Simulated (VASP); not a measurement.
**In2Bi with LDA: from relaxation to properties**

What structure and properties does LDA give In2Bi, and how near are they to the measured ones? The steps: full relaxation (LDA), second relaxation, single point with fields (LDA), bands along the symmetry lines (LDA), density of states (LDA), independent-particle dielectric function (LDA), field gradients at the nuclei (LDA) and band structure (LDA), changed input. The start is a cell from a database of measured crystal structures.

Calculated with VASP 6.6.1; LDA; plane waves and PAW (In_d, Bi_d).

**Measured values to reproduce.**

For In2Bi, hexagonal (spherical stoichiometric single crystal, 0.3 mm diameter, 150 K), “Magnetization signature of topological surface states in a non-symmorphic superconductor” (2021, arxiv:2105.11850) gives, by single-crystal X-ray diffraction, Mo K-alpha: lattice constant a (a of primitive hexagonal cell) 5.4728 ± 0.0008 Å [measured at 150 K; strong X-ray absorption in a crystal too large for full data collection]; lattice constant c (c of primitive hexagonal cell) 6.5333 ± 0.0012 Å [measured at 150 K; strong X-ray absorption in a crystal too large for full data collection].

## 1. Set-up

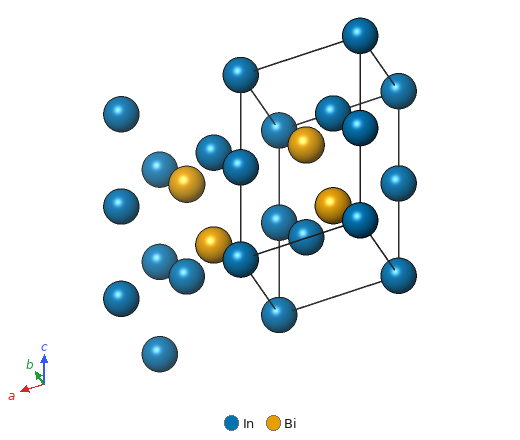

The cell as given, from a free direction (indium blue, bismuth orange). 2×1×1 cells are drawn. Some periodic images of atoms are drawn too.

## 2. Full relaxation (LDA)

The start need not lie at this functional's minimum. ISIF = 3 frees volume, shape and positions, and EDIFFG sets the threshold on forces and stress at which the search stops. LDA, the lowest rung, knows the local density alone.

INCAR

```
SYSTEM = In2Bi
PREC = Accurate
ENCUT = 400
EDIFF = 1E-06
NELM = 100
ISMEAR = 1
SIGMA = 0.2
LREAL = .FALSE.
ALGO = Normal
GGA = CA
NBANDS = 50
LORBIT = 11
LWAVE = .FALSE.
LCHARG = .FALSE.
KPAR = 4
IBRION = 2
NSW = 60
ISIF = 3
EDIFFG = -0.01
```

POSCAR

```
In2Bi
1.0
    5.4760000000      0.0000000000      0.0000000000
   -2.7380000000      4.7423551111      0.0000000000
    0.0000000000      0.0000000000      6.5400000000
In Bi
4 2
Direct
    0.0000000000      0.0000000000      0.0000000000
    0.0000000000      0.0000000000      0.5000000000
    0.3333333333      0.6666666667      0.7500000000
    0.6666666667      0.3333333333      0.2500000000
    0.3333333333      0.6666666667      0.2500000000
    0.6666666667      0.3333333333      0.7500000000
```

KPOINTS

```
Automatic mesh
0
Gamma
5 5 4
0 0 0
```

PAW data sets: In_d and Bi_d (LDA family, release 64).

The run is started by

```console
$ mpirun -np 4 vasp_std
```

What it wrote:

```text
[banner, memory and clock lines left out]
running    4 mpi-ranks, on    1 nodes
 distrk:  each k-point on    1 cores,    4 groups
 distr:  one band on    1 cores,    1 groups

 POSCAR found type information on POSCAR InBi
 POSCAR found :  2 types and       6 ions
 LDA part: xc-table for (Slater(with rela. corr.)+CA(PZ))
 , standard interpolation
 POSCAR, INCAR and KPOINTS ok, starting setup
 FFT: planning ... GRIDC
 FFT: planning ... GRID_SOFT
 FFT: planning ... GRID
 WAVECAR not read
 entering main loop
       N       E                     dE             d eps       ncg     rms          rms(c)
DAV:   1     0.871991009174E+03    0.87199E+03   -0.34651E+04  1500   0.188E+03
DAV:   2     0.921168176850E+02   -0.77987E+03   -0.76649E+03  1500   0.518E+02
DAV:   3    -0.158388870238E+02   -0.10796E+03   -0.10567E+03  1644   0.220E+02
DAV:   4    -0.217166875101E+02   -0.58778E+01   -0.58096E+01  1782   0.548E+01
DAV:   5    -0.220307148580E+02   -0.31403E+00   -0.31390E+00  2392   0.106E+01    0.448E+00
DAV:   6    -0.218931041052E+02    0.13761E+00   -0.26950E-01  1950   0.536E+00    0.229E+00
DAV:   7    -0.218668404668E+02    0.26264E-01   -0.11532E-01  1952   0.285E+00    0.446E-01
DAV:   8    -0.218645262427E+02    0.23142E-02   -0.12979E-02  1986   0.125E+00    0.179E-01
DAV:   9    -0.218642904322E+02    0.23581E-03   -0.16933E-03  1910   0.473E-01    0.671E-02
DAV:  10    -0.218642808736E+02    0.95586E-05   -0.28329E-04  2134   0.174E-01    0.517E-02
DAV:  11    -0.218642818601E+02   -0.98647E-06   -0.30488E-05  1742   0.384E-02    0.407E-02
DAV:  12    -0.218642779332E+02    0.39269E-05   -0.19474E-05  1892   0.538E-02    0.155E-02
DAV:  13    -0.218642784186E+02   -0.48547E-06   -0.40284E-06  1350   0.137E-02
   1 F= -.21864278E+02 E0= -.21865607E+02  d E =-.218643E+02
 curvature:   0.00 expect dE= 0.000E+00 dE for cont linesearch  0.000E+00
 trial: gam= 0.00000 g(F)=  0.612E-46 g(S)=  0.254E+00 ort = 0.000E+00 (trialstep = 0.100E+01)
 search vector abs. value=  0.254E+00
 bond charge predicted
       N       E                     dE             d eps       ncg     rms          rms(c)
DAV:   1    -0.261564743386E+02   -0.42922E+01   -0.11246E+02  1878   0.103E+02    0.127E+01
DAV:   2    -0.226453635354E+02    0.35111E+01   -0.10368E+01  1830   0.374E+01    0.449E+00
DAV:   3    -0.220340903519E+02    0.61127E+00   -0.16780E+00  2026   0.134E+01    0.229E+00
DAV:   4    -0.219950711617E+02    0.39019E-01   -0.14276E-01  1790   0.260E+00    0.661E-01
DAV:   5    -0.219948004758E+02    0.27069E-03   -0.25929E-02  2046   0.133E+00    0.314E-01
DAV:   6    -0.219952270987E+02   -0.42662E-03   -0.31585E-03  1678   0.595E-01    0.138E-01
DAV:   7    -0.219952511664E+02   -0.24068E-04   -0.39497E-04  2374   0.238E-01    0.474E-02
DAV:   8    -0.219952520880E+02   -0.92165E-06   -0.61810E-05  1852   0.782E-02    0.157E-02
DAV:   9    -0.219952516673E+02    0.42074E-06   -0.49535E-06  1526   0.232E-02
   2 F= -.21995252E+02 E0= -.21996523E+02  d E =-.130973E+00
[...]
3 F= -.21995612E+02 E0= -.21996963E+02  d E =-.131333E+00
[...]
4 F= -.22002858E+02 E0= -.22003971E+02  d E =-.724670E-02
[...]
5 F= -.22002886E+02 E0= -.22003990E+02  d E =-.727427E-02
[...]
6 F= -.22002816E+02 E0= -.22003904E+02  d E =-.720404E-02
[...]
7 F= -.22002886E+02 E0= -.22003986E+02  d E =-.727394E-02
 curvature:  -0.02 expect dE=-0.244E-05 dE for cont linesearch -0.392E-07
 ZBRENT: accuracy reached
 trial: gam= 0.00047 g(F)=  0.252E-46 g(S)=  0.133E-03 ort =-0.177E-03 (trialstep = 0.101E+01)
 search vector abs. value=  0.133E-03
 bond charge predicted
       N       E                     dE             d eps       ncg     rms          rms(c)
DAV:   1    -0.220052840534E+02   -0.23985E-02   -0.67393E-02  1906   0.283E+00    0.284E-01
DAV:   2    -0.220033142504E+02    0.19698E-02   -0.50301E-03  1844   0.834E-01    0.108E-01
DAV:   3    -0.220029489833E+02    0.36527E-03   -0.12502E-03  2064   0.381E-01    0.493E-02
DAV:   4    -0.220029384428E+02    0.10540E-04   -0.73580E-05  1710   0.665E-02    0.182E-02
DAV:   5    -0.220029351775E+02    0.32653E-05   -0.12996E-05  2048   0.317E-02    0.641E-03
DAV:   6    -0.220029354062E+02   -0.22874E-06   -0.21501E-06   910   0.139E-02
   8 F= -.22002935E+02 E0= -.22004071E+02  d E =-.498249E-04
 trial-energy change:   -0.000050  1 .order   -0.000054   -0.000134    0.000025
 step:   0.8222(harm=  0.8472)  dis= 0.00000  next Energy=   -22.002938 (dE=-0.522E-04)
 reached required accuracy - stopping structural energy minimisation
```

Wall time 57 s (4 MPI ranks of AMD EPYC 9R45, shared host); peak memory 0.88 GiB.

Lines that name or quote the potential files are left out of all logs, and their timing lines are given in words.

Parts of OUTCAR (step 2):

```text
ion  position               nearest neighbor table
   1  0.000  0.000  0.000-   2 3.27   2 3.27   4 3.56   5 3.56   6 3.56   3 3.56   3 3.56   5 3.56
                             4 3.56   6 3.56   4 3.56   6 3.56   3 3.56   5 3.56
   2  0.000  0.000  0.500-   1 3.27   1 3.27   4 3.56   5 3.56   6 3.56   3 3.56   3 3.56   5 3.56
                             4 3.56   6 3.56   4 3.56   6 3.56   3 3.56   5 3.56
   3  0.333  0.667  0.750-   6 3.16   6 3.16   6 3.16   5 3.27   5 3.27   1 3.56   2 3.56   2 3.56
                             1 3.56   2 3.56   1 3.56
   4  0.667  0.333  0.250-   5 3.16   5 3.16   5 3.16   6 3.27   6 3.27   1 3.56   2 3.56   1 3.56
                             2 3.56   1 3.56   2 3.56
   5  0.333  0.667  0.250-   4 3.16   4 3.16   4 3.16   3 3.27   3 3.27   1 3.56   2 3.56   2 3.56
                             1 3.56   2 3.56   1 3.56
   6  0.667  0.333  0.750-   3 3.16   3 3.16   3 3.16   4 3.27   4 3.27   1 3.56   2 3.56   1 3.56
                             2 3.56   1 3.56   2 3.56

  LATTYP: Found a hexagonal cell.
 ALAT       =     5.4760000000
 C/A-ratio  =     1.1943024105

 Subroutine GETGRP returns: Found 24 space group operations
 (whereof 12 operations were pure point group operations)

The static configuration has the point symmetry D_3d.
 The point group associated with its full space group is D_6h.

 Found     15 irreducible k-points:

   k-points           NKPTS =     15   k-points in BZ     NKDIM =     15   number of bands    NBANDS=     50

   dimension x,y,z NGX =    36 NGY =   36 NGZ =   48
   dimension x,y,z NGXF=    72 NGYF=   72 NGZF=   96

   ENCUT  =  400.0 eV  29.40 Ry    5.42 a.u.   8.93  8.93 10.67*2*pi/ulx,y,z

   NELECT =      82.0000    total number of electrons

 k-points in reciprocal lattice and weights: Automatic mesh
   0.00000000  0.00000000  0.00000000       0.010
   0.20000000  0.00000000  0.00000000       0.060
   0.40000000  0.00000000  0.00000000       0.060
   0.20000000  0.20000000  0.00000000       0.060
   0.40000000  0.20000000  0.00000000       0.060
   0.00000000  0.00000000  0.25000000       0.020
   0.20000000  0.00000000  0.25000000       0.120
   0.40000000  0.00000000  0.25000000       0.120
   0.20000000  0.20000000  0.25000000       0.120
[...]
0.20000000  0.20000000  0.50000000       0.060
   0.40000000  0.20000000  0.50000000       0.060

 average (electrostatic) potential at core
       1 -93.0217       2 -93.0217       3 -92.9849       4 -92.9849       5-103.1209
       6-103.1209

 E-fermi :   7.7477

 k-point     1 :       0.0000    0.0000    0.0000
  band No.  band energies     occupation
    ...
     39       5.9488      2.00000
     40       5.9813      2.00000
     41       7.3414      2.01441
     42       7.4691      2.06403
     43       7.4691      2.06403
     44       7.9209     -0.01001
     45       8.1708     -0.01082
     46       9.7998     -0.00000
     47       9.7998     -0.00000
     48      10.3611     -0.00000
    ...

 k-point     2 :       0.2000    0.0000    0.0000
  band No.  band energies     occupation
    ...
     38       6.0317      2.00000
     39       6.4364      2.00000
     40       6.4861      2.00000
     41       7.0429      2.00001
     42       7.0687      2.00002
     43       8.0462     -0.05599
     44       8.1350     -0.01952
     45       9.4916     -0.00000
     46       9.4929     -0.00000
     47      10.9074     -0.00000
    ...

 k-point     3 :       0.4000    0.0000    0.0000
  band No.  band energies     occupation
    ...
     37       3.6621      2.00000
     38       4.6531      2.00000
     39       5.9812      2.00000
     40       6.1527      2.00000
     41       6.6378      2.00000
     42       8.5394     -0.00000
     43       9.1383     -0.00000
     44      10.3325     -0.00000
     45      10.5407     -0.00000
     46      11.6083     -0.00000
    ...

  Total       -0.0169220     -0.0169220     -0.0161842      0.0000000      0.0000000      0.0000000
  in kB       -0.1673110     -0.1673110     -0.1600167      0.0000000      0.0000000      0.0000000
  external PRESSURE =      -0.1648795 kB  Pullay stress =       0.0000000 kB

  energy-cutoff  :      400.00
  volume of cell :      162.05
      direct lattice vectors                 reciprocal lattice vectors
     5.307629764 -0.000000000 -0.000000000     0.188408017  0.108777419  0.000000000
    -2.653814882  4.596542209  0.000000000     0.000000000  0.217554839  0.000000000
     0.000000000 -0.000000000  6.642100958     0.000000000  0.000000000  0.150554773

 POSITION                                       TOTAL-FORCE (eV/Angst)
 -----------------------------------------------------------------------------------
      2.65381      4.59654     -0.00000         0.000000      0.000000     -0.000000
      2.65381      4.59654      3.32105         0.000000      0.000000     -0.000000
     -0.00000      3.06436      4.98158        -0.000000      0.000000     -0.000000
      2.65381      1.53218      1.66053         0.000000     -0.000000     -0.000000
     -0.00000      3.06436      1.66053        -0.000000      0.000000      0.000000
      2.65381      1.53218      4.98158         0.000000     -0.000000      0.000000
 -----------------------------------------------------------------------------------
    total drift:                               -0.000000     -0.000000     -0.000000

  FREE ENERGIE OF THE ION-ELECTRON SYSTEM (eV)
  ---------------------------------------------------
  free  energy   TOTEN  =       -22.0029354062 eV

  energy  without entropy=      -22.0063421306  energy(sigma->0) =      -22.00407098

 reached required accuracy - stopping structural energy minimisation

 total charge
# of ion       s       p       d       tot
------------------------------------------
    1        1.069   0.415   9.849  11.333
    2        1.069   0.415   9.849  11.333
    3        1.006   0.535   9.855  11.396
    4        1.006   0.535   9.855  11.396
    5        1.525   1.406   9.917  12.848
    6        1.525   1.406   9.917  12.848
--------------------------------------------------
tot          7.199   4.713  59.240  71.152

[... 3 further parts left out ...]
```

CONTCAR:

```
In2Bi
   1.00000000000000
     5.3076297635801506   -0.0000000000000000   -0.0000000000000000
    -2.6538148817900753    4.5965422091213979    0.0000000000000000
     0.0000000000000000   -0.0000000000000000    6.6421009579970294
  In              Bi
     4     2
Direct
     1.0000000000000000    1.0000000000000000    0.0000000000000000
     1.0000000000000000    1.0000000000000000    0.5000000000000000
     0.3333333332999970    0.6666666667000030    0.7500000000000000
     0.6666666667000030    0.3333333332999970    0.2500000000000000
     0.3333333332999970    0.6666666667000030    0.2500000000000000
     0.6666666667000030    0.3333333332999970    0.7500000000000000
```

The k-mesh is coarse for a metal. The run keeps the 24 symmetry operations of its start, so it cannot find a distortion of lower symmetry.

Relaxation path:

```csv
step,energy less that of the first step (eV),largest force (eV/Å),pressure (GPa),volume (Å³)
1,0.0000,0.0000,-2.33,169.84
2,-0.1310,0.0000,0.68,159.86
3,-0.1313,0.0000,0.49,160.32
4,-0.1386,0.0000,0.08,161.70
5,-0.1386,0.0000,0.08,161.78
6,-0.1385,0.0000,0.02,161.94
7,-0.1386,0.0000,0.06,161.81
8,-0.1387,0.0000,-0.02,162.05
```

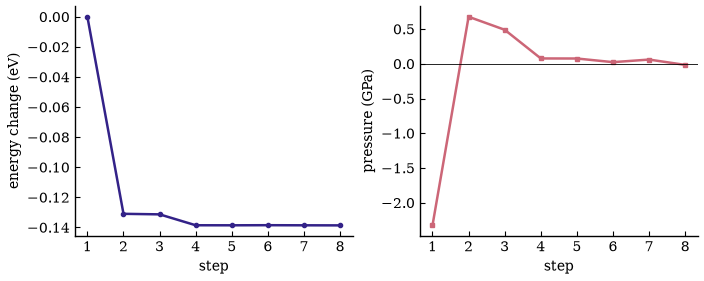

Energy and pressure along the relaxation.

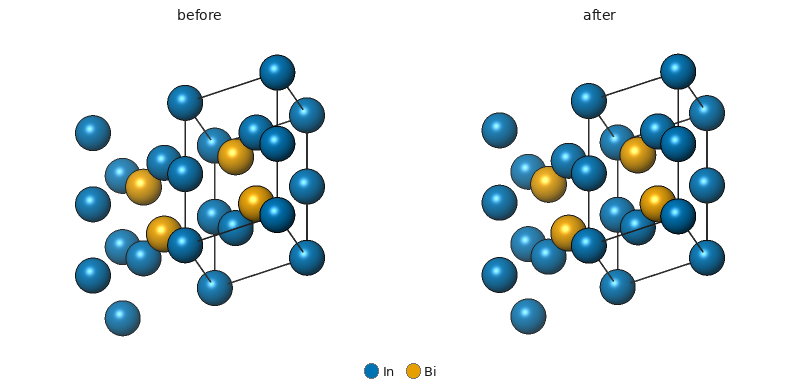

The structure before and after the relaxation, drawn at the same scale.

```csv
"conventional cell, symmetrised",before,after,change
a (Å),5.476,5.308,-3.1 %
b (Å),5.476,5.308,-3.1 %
c (Å),6.540,6.642,+1.6 %
volume (Å³/atom),28.31,27.01,-4.6 %
```

The relaxed structure:

```
In Bi
1.0
     5.30763    0.00000    0.00000
    -2.65381    4.59654    0.00000
     0.00000    0.00000    6.64210
In Bi
4 2
Direct
  0.00000 0.00000 0.00000
  0.00000 0.00000 0.50000
  0.33333 0.66667 0.75000
  0.66667 0.33333 0.25000
  0.33333 0.66667 0.25000
  0.66667 0.33333 0.75000
```

Numbers from this step:

- electrons: 82
- bands: 50
- irreducible k-points: 15
- symmetry operations: 24
- free energy (TOTEN): -22.00 eV
- energy at zero smearing: -22.00 eV
- Fermi energy: 7.748 eV
- pressure: -0.01649 GPa
- metallic: yes
- SCF cycles over all ionic steps: 60

It ends with forces that vanish by symmetry and a pressure of -0.02 GPa. The volume lies -4.6 % from that of the database's start, which holds the thermal and zero-point expansion of its experiment. LDA is known to overbind.

[end of part 1 of 5]

[Lines on the potential files, build, host, timing and source positions are cut from VASP's logs without a mark.]

[Logs are printed without paths, hosts, clocks, repeated set-up lines and the standing remarks that a program may print on its own settings, such as how far it seeks lower states.]

[Hosts, paths, dates, database ids (printed as entryN), source tags and the programs' standing remarks are cut or masked in the printed files.]

[A measured line is paired with the nearest computed mode of its activity, which favours agreement.]

[In band tables of VASP the shares of atoms and orbitals are scaled to a sum of 1 inside the atoms' spheres.]
